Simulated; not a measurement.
# Lattice dynamics of ZnSe (Stilleite, F-43m), part 3 of 3

Wanted: phonon frequencies of ZnSe (Stilleite, F-43m) and what follows from them.

DFT LDA, scalar-relativistic, plane waves, norm-conserving pseudopotentials.

So far. Step 3 (Tight relaxation): The forces vanish by symmetry and the pressure is -0.002 GPa, within the tolerances set. The cell now holds 21.56 Å³/atom. Step 4 (Linear response at the zone centre): Before it was imposed, the acoustic sum rule was missed by 4.1e-4 eV/Å² and the charge sum rule by 1.9e-4 e. Small misses are needed for a sound result but don't prove that mesh and cutoff are converged. The lowest optical mode is real, 219 cm⁻¹. The relaxed cell has a = 5.567 Å (conventional setting).

**5. The dispersion (continued)**

The partial phonon density of states has structure finer than the step of the table below, so its rows give means over 20 cm⁻¹, whole bins alone (the curve runs from -10 to 270 cm⁻¹). Peaks (cm⁻¹: height): Se 71.1: 0.0295, 221.0: 0.116, 233.3: 0.0633; Zn 71.1: 0.0387, 166.3: 0.0150, 221.0: 0.105, 233.3: 0.0396.

Phonopy on the run's constants, 17x17x17 mesh, Gaussian sigma 2.0 cm-1. Interpolated from a 4×4×4 q mesh. The partial phonon density of states by wavenumber; means over each step; values in 1/cm⁻¹/cell:

```tsv
wavenumber (cm⁻¹)	Se	Zn
0	3.4e-5	2.9e-5
20	8.3e-4	7.2e-4
40	0.00373	0.00352
60	0.0182	0.0206
80	0.0190	0.0269
100	0.00461	0.00666
120	0.00235	0.00217
140	0.00432	0.00424
160	0.00957	0.0103
180	0.00618	0.00544
200	0.00808	0.00868
220	0.0488	0.0434
240	0.0240	0.0170
260	4.0e-4	4.8e-4
```

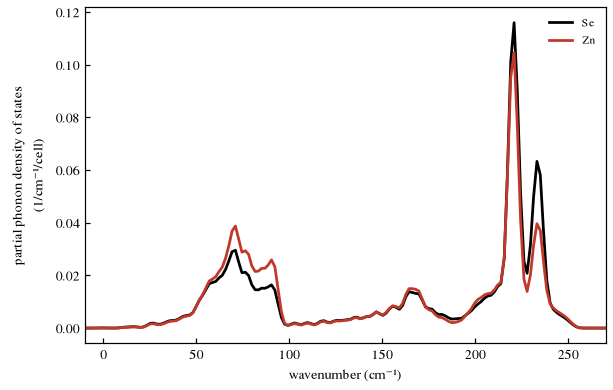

Partial phonon density of states, plotted against wavenumber.

Second derivatives of the energy by pair, one row for each kind of neighbour of each atom listed. Each entry sums the pair over the periodic images of the supercell that the q mesh stands for, and in a polar crystal it holds the long-range dipole part too. Force constants by pair, by row:

```tsv
atom	neighbour	distance (Å)	third of the trace (eV/Å²)	along the pair's line (eV/Å²)
Zn1	itself	0	6.899	–
Zn1	Se	2.41	-1.702	-4.513
Zn1	Zn	3.936	0.0056	-0.4209
Zn1	Se	4.616	-0.0083	0.0852
Zn1	Zn	5.567	-0.0117	-0.056
Zn1	Se	6.066	0.0291	0.15
Zn1	Zn	6.818	-0.0206	-0.0702
Zn1	Se	7.231	0.0075	0.0255
Zn1	Se	7.231	0.0022	0.0204
Se2	itself	0	9.415	–
Se2	Zn	2.41	-1.702	-4.513
Se2	Se	3.936	-0.2148	-0.7136
Se2	Zn	4.616	-0.0083	0.0852
Se2	Se	5.567	0.0015	-0.0257
Se2	Zn	6.066	0.0291	0.15
Se2	Se	6.818	-0.0072	-0.0327
Se2	Zn	7.231	0.0075	0.0255
Se2	Zn	7.231	0.0022	0.0204
```

Harmonic thermodynamic functions per atom, from the density of states. Interpolated from a 4×4×4 q mesh. Thermodynamic functions, by row:

```tsv
T (K)	F_vib (meV/atom)	S (J/mol-atom/K)	C_V (J/mol-atom/K)
0	29.79	0	0
50	29.03	4.554	7.92
100	24.53	12.8	16.09
200	3.84	26.26	22
300	-28.45	35.53	23.55
400	-68.99	42.4	24.14
500	-115.8	47.82	24.43
600	-167.8	52.29	24.58
700	-224	56.08	24.68
800	-283.9	59.38	24.74
900	-346.9	62.3	24.78
1000	-412.9	64.91	24.81
```

Harmonic mean-square displacement, third of the trace. Interpolated from a 4×4×4 q mesh. Mean square displacements, by row:

```tsv
T (K)	Zn1 U_eq (Å²)	Se2 U_eq (Å²)
0	0.00227	0.00174
100	0.00455	0.00349
300	0.01216	0.00923
600	0.02401	0.01821
```

Symmetry leaves 8 wavevectors to solve. The lowest mode among them, the acoustic zeros apart, lies at q = (0, 0, 0.25) and is real, 44.0 cm⁻¹.

**6. Isotope substitution, element Se, natural mass 78.971 amu**

An isotope changes the mass and not the force constants, so no new electronic calculation is needed; the shifts show which modes move this element.

The same force constants with the mass of Se changed from 78.971 to 81.917 u (phonopy, no LO-TO term). Both lists are sorted by frequency; levels can cross, so a row need not hold one and the same mode. Modes under 3 cm⁻¹ are left out. Isotope shifts, by row:

```tsv
q	rank	natural mass (cm⁻¹)	changed mass (cm⁻¹)
0 0 0	4	218.6	216.8
0 0 0	5	218.6	216.8
0 0 0	6	218.6	216.8
0 0 0.25	1	43.97	43.56
0 0 0.25	2	43.97	43.56
0 0 0.25	3	115.7	114.6
0 0 0.25	4	219	217.1
0 0 0.25	5	219	217.1
0 0 0.25	6	242.7	240.6
0 0 -0.5	1	53.95	53.46
0 0 -0.5	2	53.95	53.46
0 0 -0.5	3	175.1	173.7
0 0 -0.5	4	220.7	218.7
0 0 -0.5	5	220.7	218.7
0 0 -0.5	6	221.1	218.7
0 0.25 0.25	1	61.06	60.54
0 0.25 0.25	2	61.06	60.54
0 0.25 0.25	3	118.5	117.3
0 0.25 0.25	4	219.5	217.3
0 0.25 0.25	5	219.5	217.3
0 0.25 0.25	6	243.7	241.7
```

A mode of this element alone would shift by -1.81 %. The highest zone-centre frequency without the field goes from 218.6 to 216.8 cm⁻¹ (-0.8 %). The product of the frequency ratios over all optical modes at Γ is 0.976; the product rule, (m/m′)^(3k/2) (M′/M)^(3/2) with k = 1 such atoms and M the mass of the cell, gives 0.976.

**7. Another isotope, element Zn, natural mass 65.38 amu**

The same for Zn, from 65.38 to 67.92 u.

A mode of this element alone would shift by -1.89 %. The highest zone-centre frequency without the field goes from 218.6 to 216.4 cm⁻¹ (-1.0 %). The product of the frequency ratios over all optical modes at Γ is 0.969; the product rule, (m/m′)^(3k/2) (M′/M)^(3/2) with k = 1 such atoms and M the mass of the cell, gives 0.969.

**8. Outcome**

```yaml
space_group_after_relaxation_within_0p01_a: F-43m
volume_per_atom: 21.6 Å³
gap_on_the_k_mesh: 1.25 eV
highest_optical_mode_at_the_zone_centre_no_lo_to_term: 219 cm⁻¹
top_of_the_zone_centre_spectrum_with_the_field: 253 cm⁻¹
lowest_optical_zone_centre_mode: 219 cm⁻¹
mean_high_frequency_dielectric_constant: 7.52
mean_static_dielectric_constant: 10.1
largest_born_charge_third_of_the_trace: 1.97 e
lowest_mode_on_the_q_mesh_acoustic_modes_at_gamma_apart: 44.0 cm⁻¹
highest_frequency_on_the_path_or_at_a_solved_wavevector: 253 cm⁻¹
zero_point_energy_per_atom: 29.8 meV
heat_capacity_at_300_k: 23.6 J/(mol atoms K)
vibrational_entropy_at_300_k: 35.5 J/(mol atoms K)
debye_temperature_second_moment: 325 K
imaginary_modes_on_the_4x4x4_q_mesh: none
```

What this shows: The structure is a minimum as far as tested: no mode is imaginary at the 8 irreducible wavevectors of the 4×4×4 mesh, and the softest away from the acoustic zeros lies at 44 cm⁻¹. Without the field, the optical modes at Γ form one degenerate level at 219 cm⁻¹. With the macroscopic field of the longitudinal modes the top of the zone-centre spectrum lies at 253 cm⁻¹, against 219 cm⁻¹ without it. Lattice motion raises the mean dielectric constant from 7.523 to 10.11. The strongest infrared line is at 219 cm⁻¹. Averaged over orientations, the strongest Raman line at 532 nm and 300 K is at 219 cm⁻¹, among the modes without the field; their longitudinal partners can be Raman active too. The tensors are the static, non-resonant ones, while 532 nm light (2.33 eV) lies above the computed gap. With the field response the log warns that the k mesh is coarse for the force constants too, so the frequencies may not be converged. The program warns that the interpolation holds no quadrupole term, so branches close to Γ can be off in this crystal. These are harmonic frequencies at zero temperature: anharmonic shifts, linewidths and thermal expansion are left out.

Run time: 11 min on 4 threads of Arm Neoverse N1, shared host (DFPT phonons, LDA, ZnSe, 2 atoms, k-mesh 8×8×8, cutoff 1170.1 eV, q-mesh 4×4×4).

[Logs are printed without paths, hosts, clocks, repeated set-up lines and the standing remarks that a program may print on its own settings, such as how far it seeks lower states.]

[Hosts, paths, dates, database ids (printed as entryN), source tags and the programs' standing remarks are cut or masked in the printed files.]
